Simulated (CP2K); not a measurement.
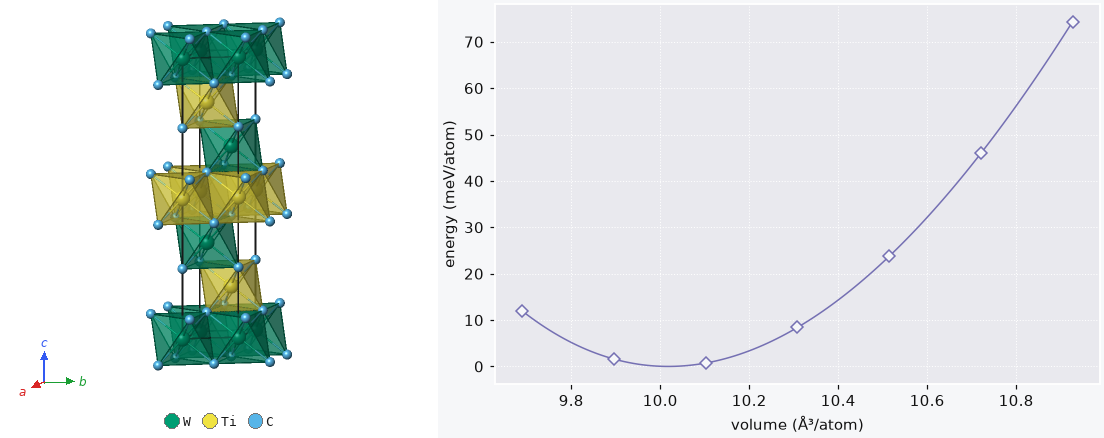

The plot gives the computed energy against volume for TiWC₂, space group R-3m (No. 166). The conventional cell is drawn beside the plot.

The given structure:
```cif
data_structure
_symmetry_space_group_name_H-M 'P 1'
_symmetry_Int_Tables_number 1
_cell_length_a 3.0688
_cell_length_b 3.0688
_cell_length_c 5.3570
_cell_angle_alpha 106.645
_cell_angle_beta 90.000
_cell_angle_gamma 60.000
_cell_volume 41.23
loop_
_atom_site_label
_atom_site_type_symbol
_atom_site_fract_x
_atom_site_fract_y
_atom_site_fract_z
_atom_site_occupancy
W1 W 0.00000 0.00000 0.00000 1
Ti1 Ti 0.50000 0.00000 0.50000 1
C1 C 0.75063 0.49874 0.74812 1
C2 C 0.24937 0.50126 0.25188 1
```

How it was computed, with CP2K 2026.2: DFT in Gaussian orbitals with a plane-wave density, no spin polarisation; energies at scaled volumes of the given cell, shape and fractions fixed, counted from the fit's minimum, third-order Birch-Murnaghan fit. Level: PBEsol.

k mesh 11×11×11; occupations Fermi–Dirac; smearing width 0.05 eV; potentials GTH PBE with UZH TZVP basis; density cutoff 6123 eV; program settings ngrids 4, basis sets W TZVP-MOLOPT-PBE-GTH-q14, basis sets Ti TZVP-MOLOPT-PBE-GTH-q12, basis sets C TZVP-MOLOPT-PBE-GTH-q4, cutoff ry 450 Ry.

From this curve and the settings, what does the calculation give for the pressure at the same points?

The pressure falls from 12.02 GPa at volume 9.69 Å³/atom to −24.30 GPa at 10.93 Å³/atom, and changes sign near 10.02 Å³/atom.

```
volume (Å³/atom)  pressure (GPa)
            9.69           12.02
            9.90            4.23
           10.10           -2.76
           10.31           -9.04
           10.51          -14.69
           10.72          -19.75
           10.93          -24.30
```

Caveats: shape and atomic fractions are frozen while scaling, which makes layered, chain and framework solids too stiff.

Timing: the PBEsol equation of state behind this (4 atoms in its input) took 27 min (wall time) on 3 threads of Intel Xeon Platinum 8375C (Ice Lake). The host was shared, so the time is rough.
